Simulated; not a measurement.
**SiGe: from a guess to a relaxed structure**

Aim: relax a trial structure of SiGe and see where it ends.

Method: DFT PBE, scalar-relativistic, plane waves, PAW.

## (1) The structure to begin with

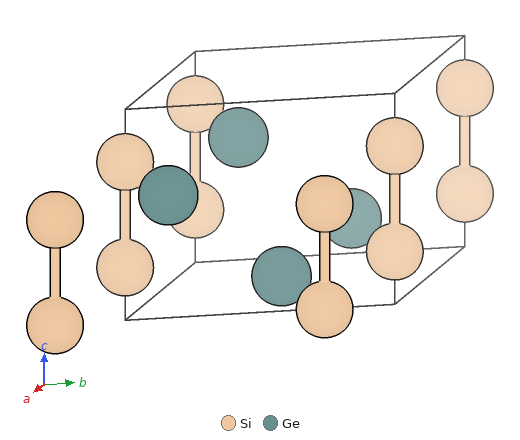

The starting structure, seen slightly off an axis (silicon light orange, germanium teal). 2×1×1 cells are drawn. Atoms on the faces are drawn again on the opposite ones.

Structure file:

```cif
data_structure
_symmetry_space_group_name_H-M 'P 1'
_symmetry_Int_Tables_number 1
_cell_length_a 4.8938
_cell_length_b 4.8938
_cell_length_c 3.7779
_cell_angle_alpha 90.000
_cell_angle_beta 90.000
_cell_angle_gamma 120.000
_cell_volume 78.36
loop_
_atom_site_label
_atom_site_type_symbol
_atom_site_fract_x
_atom_site_fract_y
_atom_site_fract_z
_atom_site_occupancy
Si1 Si 0.00000 0.00000 0.25000 1
Si2 Si 0.00000 0.00000 0.75000 1
Ge1 Ge 0.33333 0.66667 0.25000 1
Ge2 Ge 0.66667 0.33333 0.75000 1
```

A structure generator made this guess: species swapped into a database cell of LiB (P6_3/mmc, No. 194), with Ge on the Li sites and Si on the B sites. The dimensions are guesses.

## (2) Probe: one point on a coarse mesh

Input file input.yaml:

```yaml
crystal:
  lattice:
    - [4.89380795, 0.0, 0.0]
    - [-2.44690398, 4.23816201, 0.0]
    - [0.0, 0.0, 3.77788434]
  atoms:
    - { symbol: Si, position: [0.0, 0.0, 0.25] }
    - { symbol: Si, position: [0.0, 0.0, 0.75] }
    - { symbol: Ge, position: [0.33333333, 0.66666667, 0.25] }
    - { symbol: Ge, position: [0.66666667, 0.33333333, 0.75] }
basis:
  ecutwfc: 420
kpoints:
  mp_grid: { grid: [6, 6, 4] }
hamiltonian:
  xc: pbe
scf:
  occupations: { method: gaussian, width: 0.1 }
  lower_state_search: "off"
output:
  forces: true
  stress: true
  eigenvalues: true
```

The run is started by

```console
> dft run input.yaml --threads 1 --pin off --max-ram 2048MiB --backend cpu --events-out ev --progress --plain --runs-dir out
```

What it wrote, shortened:

```text
[...]
SCF converged after 7 iterations
Free energy (F): -9855.951253 eV
[...]
E sigma→0 (E₀):  -9855.946394 eV
Entropy (-TS):   -0.009718 eV (-2.429 meV/atom)
Fermi energy:    8.408102 eV
[...]
--- Forces (eV/Å), atoms counted from 1 ---
  atom   1  Si     0.00000000    -0.00000000     0.00000000
  atom   2  Si    -0.00000000     0.00000000     0.00000000
  atom   3  Ge    -0.00000000     0.00000000     0.00000000
  atom   4  Ge     0.00000000    -0.00000000     0.00000000
[...]
--- Stress (GPa, compression-positive) ---
       -6.711581       0.000000       0.000000
        0.000000      -6.711581       0.000000
        0.000000       0.000000      67.820951
  P = ⅓ Tr σ = 18.1326 GPa (181.326 kbar)
--- Band table (eV; the first three rows and the last of 21) ---
  k-point 0: bands = ["-16.2369", "-16.2254", "-16.2254", "-16.2227", "-16.2048", "-16.2048", "-16.1987", "-16.1987", "-16.1966", "-16.1966", "-4.5812", "1.1701", "2.4216", "3.5789", "4.2091", "4.2091", "6.3974", "6.3974", "8.6847", "10.1651", "13.1484", "14.0134"]
[...]
```

Run time: 2.1 s. Hardware: 1 thread of Arm Neoverse V2, shared host; peak memory 0.33 GiB.

Read-out: pressure 18.1 GPa, largest force 0.00 eV/Å, gap on this mesh none (metal). A cheap, loose relaxation comes first.

## (3) Rough relaxation on the coarse mesh

Changes to input.yaml since step 2:

```diff
@@ -23 +23,6 @@
   eigenvalues: true
+relax:
+  adjacent_minimum: "off"
+  f_tol: 0.04
+  max_steps: 70
+  cell: { stress_tol: 0.4 }
```

The run is started by

```console
> dft run input.yaml --threads 1 --pin off --max-ram 2048MiB --backend cpu --events-out ev --progress --plain --runs-dir out
```

What it wrote:

```text
Warning: RAYON_NUM_THREADS=1 ignored (pool sized by the plan → 1); use --threads N
Engine: dft, aarch64-unknown-linux-gnu
Pseudopotentials: kind: paw
Pseudopotential: Si, paw, valence charge 4, recommended cutoff 420 eV (normal), Si.paw
Pseudopotential: Ge, paw, valence charge 14, recommended cutoff 420 eV (normal), Ge.paw
Functional definition: PBE
  parameter kappa = 0.804
  parameter beta = 0.06672455060314922
  exchange = pbe_x(kappa = kappa, mu = beta*pi^2/3)
  correlation = pbe_c(beta = beta)
Crystal: 4 atoms, lattice volume = 78.356 Å³
Basis set: ecut = 420 eV, 1507 PW (Γ), exchange–correlation on 72×72×54 points (8 copies of the dense FFT grid, shifted against one another)
Bands: 22, of which v1, the nominal top of the filled ones, is band 18 counted from 1 (17 counted from 0)
Symmetry: 24 space group operations
Space group: P63/mmc (ITA 194), of the structure as read, at distance tolerance 4.3e-5 Å
k-points: 21 of 144
Non-local potential: Si, projectors of the file, l = 0: 2, l = 1: 2, l = 2: 2
Non-local potential: Ge, projectors of the file, l = 0: 2, l = 1: 2, l = 2: 3, l = 3: 1
PAW form: soft (Blöchl's): semilocal exchange-correlation on the pseudo side does not see the compensation charge
PAW one-centre angular grid: Si, 110 points (default); XC on 64 Gauss nodes
PAW one-centre angular grid: Ge, 590 points (default); XC on 64 Gauss nodes
Initial density: superposition of atomic densities (neutral atoms: chi_scale 0, normalization atom), corrected by the library's trained network
Initial wavefunctions: pseudopotential atomic-orbital guess
Functional: x = pbe(κ = 0.804, μ = 0.2195149727645171), c = pbe(β = 0.06672455060314922)
SCF iter   1: F=—  HF=-9855.958574 eV  |F-HF|=—  |Δ(HF+E_count)|=         —  Δρ=3.58e-3  dr2=2.80e-2  ethr=1.77e-3  ⟨swp⟩=5.9  Hψ=2173  notcnv=0
preconditioner: auto → Resta (q_TF=auto, 2.397 Å⁻¹)  ε∞=2.9  [insulator: Δε(μ)=0.099 eV  Ē_g=18.048 eV  σ=0.100 eV  W_gap=0.52  n_scr=20 (ndim 8)  ℏωp=25.2 eV  f_vac=0.000  D(μ)=1.77/eV (n_scr^D=8)  ε∞_Penn≈2.9]
SCF iter   2: F=—  HF=-9855.951399 eV  |F-HF|=—  |Δ(HF+E_count)|=   7.17e-3  Δρ=1.23e-3  dr2=1.68e-3  ethr=7.77e-5  ⟨swp⟩=1.3  Hψ=637  notcnv=0
preconditioner: auto → Kerker (q_TF=auto, 2.397 Å⁻¹)  [metal: Δε(μ)=0.053 eV  Ē_g=18.083 eV  σ=0.100 eV  W_gap=0.28  n_scr=20 (ndim 8)  ℏωp=25.2 eV  f_vac=0.000  D(μ)=1.91/eV (n_scr^D=8)]
SCF iter   3: F=—  HF=-9855.951232 eV  |F-HF|=—  |Δ(HF+E_count)|=   1.67e-4  Δρ=4.99e-4  dr2=1.51e-4  ethr=4.66e-6  ⟨swp⟩=2.0  Hψ=551  notcnv=0
SCF iter   4: F=—  HF=-9855.951247 eV  |F-HF|=—  |Δ(HF+E_count)|=   1.52e-5  Δρ=7.61e-5  dr2=8.08e-6  ethr=4.19e-7  ⟨swp⟩=2.0  Hψ=615  notcnv=0
SCF iter   5: F=—  HF=-9855.951253 eV  |F-HF|=—  |Δ(HF+E_count)|=   5.29e-6  Δρ=2.46e-5  dr2=5.52e-7  ethr=2.24e-8  ⟨swp⟩=2.4  Hψ=692  notcnv=0
SCF iter   6: F=—  HF=-9855.951253 eV  |F-HF|=—  |Δ(HF+E_count)|=   2.53e-7  Δρ=1.65e-5  dr2=1.80e-7  ethr=2.78e-10  ⟨swp⟩=6.2  Hψ=2135  notcnv=0
SCF iter   7: F=-9855.951253 eV  HF=-9855.951253 eV  |F-HF|=1.14e-8  |Δ(HF+E_count)|=   1.78e-7  Δρ=3.59e-6  dr2=1.10e-8  ethr=2.78e-10  ⟨swp⟩=4.0  Hψ=1496  notcnv=0
SCF 1 converged in 7 iterations: F = -9855.951253 eV  dr2 = 1.10e-8
relax step   1: F+E_penalty+E_count = -9855.95125260 eV  Δ(F+E_penalty+E_count) = +0.000e0 eV  max|allowed force component| = 3.377e-16 eV/Å  Δτ_max = 0.0000 Å  P = +18.133 GPa  Ω = 78.356 Å³  (7 SCF iters, dr2 threshold 1.00e-7 eV, accepted)
Crystal: 4 atoms, lattice volume = 81.059 Å³
Basis set: ecut = 420 eV, 1627 PW (Γ), exchange–correlation on 72×72×54 points (8 copies of the dense FFT grid, shifted against one another)
Initial density: handed on by an earlier stage of this run
Initial wavefunctions: those handed on with the density
iter 1 solved again at ethr=2.91e-4 eV; its pass at ethr=3.10e-3 eV (dr2=1.05e-1 eV) is discarded
SCF iter   1: F=—  HF=-9857.298229 eV  |F-HF|=—  |Δ(HF+E_count)|=         —  Δρ=8.05e-3  dr2=1.07e-1  ethr=2.91e-4  ⟨swp⟩=1.0  Hψ=2671  notcnv=0
preconditioner: auto → Kerker (q_TF=auto, 2.383 Å⁻¹)  [metal: Δε(μ)=0.030 eV  Ē_g=7.186 eV  σ=0.100 eV  W_gap=0.17  n_scr=20 (ndim 8)  ℏωp=16.5 eV  f_vac=0.000  D(μ)=2.14/eV (n_scr^D=20)]
SCF iter   2: F=—  HF=-9857.272133 eV  |F-HF|=—  |Δ(HF+E_count)|=   2.61e-2  Δρ=4.44e-3  dr2=3.02e-2  ethr=2.91e-4  ⟨swp⟩=1.5  Hψ=477  notcnv=0
SCF iter   3: F=—  HF=-9857.263229 eV  |F-HF|=—  |Δ(HF+E_count)|=   8.90e-3  Δρ=5.94e-4  dr2=1.40e-4  ethr=8.38e-5  ⟨swp⟩=2.0  Hψ=629  notcnv=0
SCF iter   4: F=—  HF=-9857.263129 eV  |F-HF|=—  |Δ(HF+E_count)|=   9.99e-5  Δρ=2.49e-4  dr2=5.27e-5  ethr=3.89e-7  ⟨swp⟩=2.0  Hψ=932  notcnv=0
SCF iter   5: F=—  HF=-9857.263109 eV  |F-HF|=—  |Δ(HF+E_count)|=   1.99e-5  Δρ=1.16e-4  dr2=1.23e-5  ethr=1.46e-7  ⟨swp⟩=2.1  Hψ=713  notcnv=0
SCF iter   6: F=—  HF=-9857.263105 eV  |F-HF|=—  |Δ(HF+E_count)|=   3.66e-6  Δρ=2.41e-5  dr2=6.20e-7  ethr=3.43e-8  ⟨swp⟩=2.0  Hψ=803  notcnv=0
SCF iter   7: F=-9857.263105 eV  HF=-9857.263105 eV  |F-HF|=3.33e-9  |Δ(HF+E_count)|=   1.26e-7  Δρ=3.58e-6  dr2=1.46e-8  ethr=1.11e-9  ⟨swp⟩=5.5  Hψ=1929  notcnv=0
SCF 2 converged in 7 iterations: F = -9857.263105 eV  dr2 = 1.46e-8
relax step   2: F+E_penalty+E_count = -9857.26310498 eV  Δ(F+E_penalty+E_count) = -1.312e0 eV  max|allowed force component| = 1.388e-16 eV/Å  Δτ_max = 0.0000 Å  P = +9.340 GPa  Ω = 81.059 Å³  energy of the carried Pulay correction = -4.645e-4 eV  (7 SCF iters, dr2 threshold 4.00e-7 eV, accepted)
Crystal: 4 atoms, lattice volume = 81.827 Å³
Basis set: ecut = 420 eV, 1579 PW (Γ), exchange–correlation on 72×72×54 points (8 copies of the dense FFT grid, shifted against one another)
iter 1 solved again at ethr=1.62e-4 eV; its pass at ethr=3.10e-3 eV (dr2=5.84e-2 eV) is discarded
SCF iter   1: F=—  HF=-9858.127807 eV  |F-HF|=—  |Δ(HF+E_count)|=         —  Δρ=6.46e-3  dr2=6.03e-2  ethr=1.62e-4  ⟨swp⟩=1.0  Hψ=2603  notcnv=0
preconditioner: auto → Kerker (q_TF=auto, 2.379 Å⁻¹)  [metal: Δε(μ)=0.040 eV  Ē_g=7.153 eV  σ=0.100 eV  W_gap=0.22  n_scr=20 (ndim 8)  ℏωp=16.4 eV  f_vac=0.000  D(μ)=3.85/eV (n_scr^D=26)]
SCF iter   2: F=—  HF=-9858.113574 eV  |F-HF|=—  |Δ(HF+E_count)|=   1.42e-2  Δρ=3.65e-3  dr2=1.64e-2  ethr=1.62e-4  ⟨swp⟩=1.5  Hψ=476  notcnv=0
SCF iter   3: F=—  HF=-9858.108897 eV  |F-HF|=—  |Δ(HF+E_count)|=   4.68e-3  Δρ=7.22e-4  dr2=4.64e-4  ethr=4.55e-5  ⟨swp⟩=2.0  Hψ=611  notcnv=0
SCF iter   4: F=—  HF=-9858.108806 eV  |F-HF|=—  |Δ(HF+E_count)|=   9.07e-5  Δρ=3.44e-4  dr2=1.09e-4  ethr=1.29e-6  ⟨swp⟩=2.0  Hψ=818  notcnv=0
SCF iter   5: F=—  HF=-9858.108750 eV  |F-HF|=—  |Δ(HF+E_count)|=   5.62e-5  Δρ=1.02e-4  dr2=1.16e-5  ethr=3.03e-7  ⟨swp⟩=2.0  Hψ=803  notcnv=0
SCF iter   6: F=—  HF=-9858.108752 eV  |F-HF|=—  |Δ(HF+E_count)|=   1.81e-6  Δρ=3.71e-5  dr2=1.74e-6  ethr=3.21e-8  ⟨swp⟩=2.5  Hψ=738  notcnv=0
SCF iter   7: F=-9858.108752 eV  HF=-9858.108752 eV  |F-HF|=1.76e-8  |Δ(HF+E_count)|=   1.87e-9  Δρ=7.52e-6  dr2=3.92e-8  ethr=1.11e-9  ⟨swp⟩=5.2  Hψ=1942  notcnv=0
SCF 3 converged in 7 iterations: F = -9858.108752 eV  dr2 = 3.92e-8
relax step   3: F+E_penalty+E_count = -9858.10875180 eV  Δ(F+E_penalty+E_count) = -8.456e-1 eV  max|allowed force component| = 7.864e-17 eV/Å  Δτ_max = 0.0000 Å  P = +4.324 GPa  Ω = 81.827 Å³  energy of the carried Pulay correction = -5.836e-4 eV  (7 SCF iters, dr2 threshold 4.00e-7 eV, accepted)
[... from here on, the SCF cycles and remarks between the steps are left out ...]
relax step   4: F+E_penalty+E_count = -9858.82210119 eV  Δ(F+E_penalty+E_count) = -7.133e-1 eV  max|allowed force component| = 2.914e-16 eV/Å  Δτ_max = 0.0000 Å  P = +2.493 GPa  Ω = 80.054 Å³  energy of the carried Pulay correction = -2.613e-4 eV  (7 SCF iters, dr2 threshold 4.00e-7 eV, accepted)
relax step   5: F+E_penalty+E_count = -9859.34459075 eV  Δ(F+E_penalty+E_count) = -5.225e-1 eV  max|allowed force component| = 1.527e-16 eV/Å  Δτ_max = 0.0000 Å  P = +1.637 GPa  Ω = 78.233 Å³  energy of the carried Pulay correction = +7.672e-5 eV  (6 SCF iters, dr2 threshold 4.00e-7 eV, accepted)
relax step   6: F+E_penalty+E_count = -9859.60466042 eV  Δ(F+E_penalty+E_count) = -2.601e-1 eV  max|allowed force component| = 2.313e-16 eV/Å  Δτ_max = 0.0000 Å  P = +1.847 GPa  Ω = 76.556 Å³  energy of the carried Pulay correction = +3.955e-4 eV  (7 SCF iters, dr2 threshold 4.00e-7 eV, accepted)
relax step   7: F+E_penalty+E_count = -9859.63390218 eV  Δ(F+E_penalty+E_count) = -2.924e-2 eV  max|allowed force component| = 6.939e-17 eV/Å  Δτ_max = 0.0000 Å  P = -1.434 GPa  Ω = 79.284 Å³  energy of the carried Pulay correction = -8.500e-5 eV  (6 SCF iters, dr2 threshold 4.00e-7 eV, accepted)
relax step   8: F+E_penalty+E_count = -9859.64016203 eV  Δ(F+E_penalty+E_count) = -6.260e-3 eV  max|allowed force component| = 1.133e-16 eV/Å  Δτ_max = 0.0000 Å  P = +0.473 GPa  Ω = 77.461 Å³  energy of the carried Pulay correction = +2.395e-4 eV  (6 SCF iters, dr2 threshold 4.00e-7 eV, accepted)
relax step   9: F+E_penalty+E_count = -9859.64136807 eV  Δ(F+E_penalty+E_count) = -1.206e-3 eV  max|allowed force component| = 1.388e-16 eV/Å  Δτ_max = 0.0000 Å  P = -0.026 GPa  Ω = 77.979 Å³  energy of the carried Pulay correction = +1.452e-4 eV  (5 SCF iters, dr2 threshold 4.00e-7 eV, accepted)
relax step  10: F+E_penalty+E_count = -9859.74703891 eV  Δ(F+E_penalty+E_count) = -1.057e-1 eV  max|allowed force component| = 1.110e-16 eV/Å  Δτ_max = 0.0000 Å  P = +1.594 GPa  Ω = 77.979 Å³  stress off target by 4.53e0 GPa  SCF on the basis re-selected at this cell (its energy is not comparable with the rows above)  (8 SCF iters)
relax step  11: F+E_penalty+E_count = -9859.77370892 eV  Δ(F+E_penalty+E_count) = -2.667e-2 eV  max|allowed force component| = 1.110e-16 eV/Å  Δτ_max = 0.0000 Å  P = +0.524 GPa  Ω = 79.283 Å³  energy of the carried Pulay correction = -2.340e-4 eV  (5 SCF iters, dr2 threshold 4.00e-7 eV, accepted)
relax step  12: F+E_penalty+E_count = -9859.77985167 eV  Δ(F+E_penalty+E_count) = -6.143e-3 eV  max|allowed force component| = 3.099e-16 eV/Å  Δτ_max = 0.0000 Å  P = +0.047 GPa  Ω = 79.949 Å³  energy of the carried Pulay correction = -3.539e-4 eV  (6 SCF iters, dr2 threshold 4.00e-7 eV, accepted)
relax step  13: F+E_penalty+E_count = -9859.78044408 eV  Δ(F+E_penalty+E_count) = -5.924e-4 eV  max|allowed force component| = 1.249e-16 eV/Å  Δτ_max = 0.0000 Å  P = -0.055 GPa  Ω = 80.129 Å³  energy of the carried Pulay correction = -3.876e-4 eV  (4 SCF iters, dr2 threshold 4.00e-7 eV, accepted)
iter 1 solved again at ethr=1.03e-7 eV; its pass at ethr=3.10e-3 eV (dr2=3.70e-5 eV) is discarded
SCF iter   1: F=—  HF=-9859.775819 eV  |F-HF|=—  |Δ(HF+E_count)|=         —  Δρ=7.36e-4  dr2=1.07e-5  ethr=1.03e-7  ⟨swp⟩=2.9  Hψ=3216  notcnv=0
preconditioner: auto → Kerker (q_TF=auto, 2.388 Å⁻¹)  [metal: Δε(μ)=0.054 eV  Ē_g=18.095 eV  σ=0.100 eV  W_gap=0.29  n_scr=20 (ndim 8)  ℏωp=24.9 eV  f_vac=0.000  D(μ)=4.16/eV (n_scr^D=40)]
SCF iter   2: F=—  HF=-9859.779666 eV  |F-HF|=—  |Δ(HF+E_count)|=   3.85e-3  Δρ=3.73e-4  dr2=2.48e-6  ethr=2.98e-8  ⟨swp⟩=2.0  Hψ=633  notcnv=0
SCF iter   3: F=—  HF=-9859.780903 eV  |F-HF|=—  |Δ(HF+E_count)|=   1.24e-3  Δρ=4.84e-5  dr2=1.74e-7  ethr=6.88e-9  ⟨swp⟩=2.0  Hψ=621  notcnv=0
SCF iter   4: F=—  HF=-9859.780923 eV  |F-HF|=—  |Δ(HF+E_count)|=   1.99e-5  Δρ=7.05e-6  dr2=4.65e-8  ethr=4.85e-10  ⟨swp⟩=2.0  Hψ=828  notcnv=0
SCF iter   5: F=—  HF=-9859.780923 eV  |F-HF|=—  |Δ(HF+E_count)|=   4.37e-8  Δρ=3.15e-6  dr2=1.58e-8  ethr=1.29e-10  ⟨swp⟩=2.0  Hψ=724  notcnv=0
SCF iter   6: F=-9859.780923 eV  HF=-9859.780923 eV  |F-HF|=1.75e-10  |Δ(HF+E_count)|=   5.75e-9  Δρ=4.77e-7  dr2=1.56e-10  ethr=7.11e-12  ⟨swp⟩=2.7  Hψ=1595  notcnv=0
SCF 14 converged in 6 iterations: F = -9859.780923 eV  dr2 = 1.56e-10
relax step  14: F+E_penalty+E_count = -9859.78092323 eV  Δ(F+E_penalty+E_count) = -4.791e-4 eV  max|allowed force component| = 1.295e-16 eV/Å  Δτ_max = 0.0000 Å  P = -0.048 GPa  Ω = 80.129 Å³  stress off target by 5.98e-2 GPa  SCF on the basis re-selected at this cell (its energy is not comparable with the rows above)  (6 SCF iters)
basis re-selected at this cell: Δ(F+E_penalty+E_count) = -4.791e-4 eV, ΔP = +0.007 GPa vs the last step (what re-selecting the basis moved, of the pressure what is left beyond the Pulay correction that the steps carried, after the strain that the cell walked since its last selection, with what the two solves' SCF thresholds leave and, on support functions, any second-order correction that the steps lacked; it is no measure of the basis error at this ecutwfc). This SCF's stress stands 5.98e-2 GPa from its target on what of the cell is left free (relax.cell.stress_tol is 4.00e-1 GPa) and its largest allowed force component is 1.30e-16 eV/Å (relax.f_tol is 4.00e-2 eV/Å): within both
SCF converged after 6 iterations
Free energy (F): -9859.780923 eV
Harris-Foulkes:  -9859.780923 eV  (|F-HF|=1.75e-10)
Internal energy: -9859.760082 eV  (E = F + TS)
E sigma→0 (E₀):  -9859.770503 eV
Entropy (-TS):   -0.020841 eV (-5.210 meV/atom)
Fermi energy:    8.391561 eV
--- Per-component energies (eV) ---
  E_band       = -277.344519
  E_kinetic    = 300.193726
  E_local      = -5062.562646  (includes V_loc(G=0)·N_el)
  E_nonlocal   = 883.670226
  E_hartree    = 2222.012878
  E_xc         = -260.886200
  E_vxc        = -221.647958  (∫ρ·V_xc dr)
  E_paw        = -5059.534445  (= ΣΔE_a)
  E_vpaw       = -621.024800  (= ΣTr[D̂ρ^β])
  E_aug_tail   = 0.000665  (compensation charges beyond the density's cutoff)
  E_ewald      = -2882.654287
  E_smearing   = -0.020841  (= −TS)
  E_closure    = -0.000000  (closes the sum)
  Σ components = -9859.780923   (vs F -9859.780923, Δ=0.00e0)
--- Forces (eV/Å), atoms counted from 1 ---
  atom   1  Si     0.00000000     0.00000000     0.00000000
  atom   2  Si    -0.00000000    -0.00000000     0.00000000
  atom   3  Ge     0.00000000    -0.00000000     0.00000000
  atom   4  Ge     0.00000000     0.00000000     0.00000000
  max |Σ_I F_I| component: 7.40e-17 eV/Å
--- Stress (GPa, compression-positive) ---
       -0.059823       0.000000       0.000000
        0.000000      -0.059823       0.000000
        0.000000       0.000000      -0.025318
  P = ⅓ Tr σ = -0.0483 GPa (-0.483 kbar)
--- Band table (eV; the first three rows and the last of 21) ---
  k-point 0: bands = ["-16.3640", "-16.3539", "-16.3296", "-16.3296", "-16.3124", "-16.3124", "-16.2667", "-16.2667", "-16.2647", "-16.2647", "-4.2880", "-0.1657", "2.8451", "4.6513", "5.5878", "5.5878", "6.9253", "6.9253", "7.8887", "10.2798", "11.0628", "11.0628"]
  k-point 1: bands = ["-16.3624", "-16.3552", "-16.3277", "-16.3277", "-16.3156", "-16.3156", "-16.2659", "-16.2659", "-16.2644", "-16.2644", "-3.9458", "-1.3924", "4.2948", "4.8709", "5.8363", "5.8363", "6.8837", "6.8837", "7.8096", "10.2835", "10.2835", "10.4279"]
  k-point 2: bands = ["-16.3586", "-16.3586", "-16.3222", "-16.3222", "-16.3222", "-16.3222", "-16.2646", "-16.2646", "-16.2646", "-16.2646", "-2.9414", "-2.9414", "5.2578", "5.2578", "6.4458", "6.4458", "6.4458", "6.4458", "8.8122", "8.8122", "10.2558", "10.2558"]
  k-point 20: bands = ["-16.3561", "-16.3561", "-16.3222", "-16.3222", "-16.3216", "-16.3216", "-16.2652", "-16.2652", "-16.2630", "-16.2630", "-0.3745", "-0.3745", "-0.3072", "-0.3072", "3.3875", "3.3875", "9.8685", "9.8685", "10.0713", "10.0713", "11.5022", "11.5022"]
--- Relaxed structure (12 steps of the walk, 12 accepted, 2 SCFs on fresh bases) ---
  F+E_penalty+E_count = -9859.78092323 eV   max|allowed force component| = 1.295e-16 eV/Å   (the final SCF, on the basis selected at the relaxed cell)
  cell:  # Å, volume = 80.1293 Å³
    - [4.309710413927069, 2.542204728039282e-9, 0.0]
    - [-2.1548552091651487, 3.732318700144088, 0.0]
    - [0.0, 0.0, 4.981550303334992]
  atoms:
    - { symbol: Si, position: [-4.706983833021911e-33, 1.70693672305353e-33, 0.25] }
    - { symbol: Si, position: [4.591170763065622e-33, -2.2730754686589353e-33, 0.75] }
    - { symbol: Ge, position: [0.3333333333333332, 0.6666666666666666, 0.25] }
    - { symbol: Ge, position: [0.6666666666666667, 0.33333333333333337, 0.75] }
```

It took 29 s on 1 thread of Arm Neoverse V2, shared host; peak memory 0.34 GiB.

Relaxation path:

| step | E - E(step 1) (eV/cell) | largest force component (eV/Å) | pressure (GPa) | volume (Å³) |
| --- | --- | --- | --- | --- |
| 1 | 0.0000 | 0.0000 | 18.13 | 78.36 |
| 2 | -1.3119 | 0.0000 | 9.34 | 81.06 |
| 3 | -2.1575 | 0.0000 | 4.32 | 81.83 |
| 4 | -2.8708 | 0.0000 | 2.49 | 80.05 |
| 5 | -3.3933 | 0.0000 | 1.64 | 78.23 |
| 6 | -3.6534 | 0.0000 | 1.85 | 76.56 |
| 7 | -3.6826 | 0.0000 | -1.43 | 79.28 |
| 8 | -3.6889 | 0.0000 | 0.47 | 77.46 |
| 9 | -3.6901 | 0.0000 | -0.03 | 77.98 |
| 10 | -3.7958 | 0.0000 | 1.59 | 77.98 |
| 11 | -3.8225 | 0.0000 | 0.52 | 79.28 |
| 12 | -3.8286 | 0.0000 | 0.05 | 79.95 |
| 13 | -3.8292 | 0.0000 | -0.05 | 80.13 |
| 14 | -3.8297 | 0.0000 | -0.05 | 80.13 |

Step 1 is the start. Steps 10, 14 each repeat the geometry before them on a plane-wave basis chosen anew, so the energy can jump there without any move.

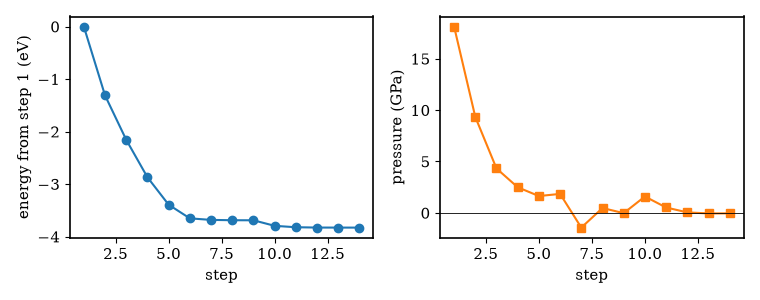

Energy and pressure along the relaxation.

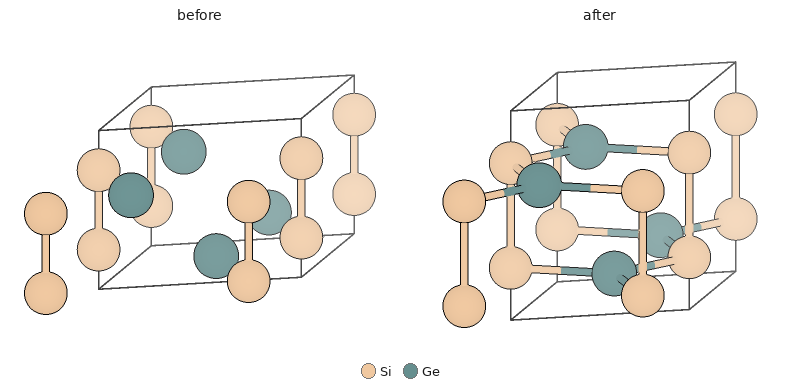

Before and after, at one scale.

|  | before | after | change |
| --- | --- | --- | --- |
| a (Å) | 4.894 | 4.310 | -11.9 % |
| b (Å) | 4.894 | 4.310 | -11.9 % |
| c (Å) | 3.778 | 4.982 | +31.9 % |
| volume (Å³/atom) | 19.59 | 20.03 | +2.3 % |
| shortest distance (Å) | 1.889 | 2.488 | +31.7 % |
| space group (0.01 Å) | P6_3/mmc | P6_3/mmc | same |

Forces and stress were held to the start's 24 operations: a distortion of lower symmetry was not tested.

(Part 1 of 2 ends here.)
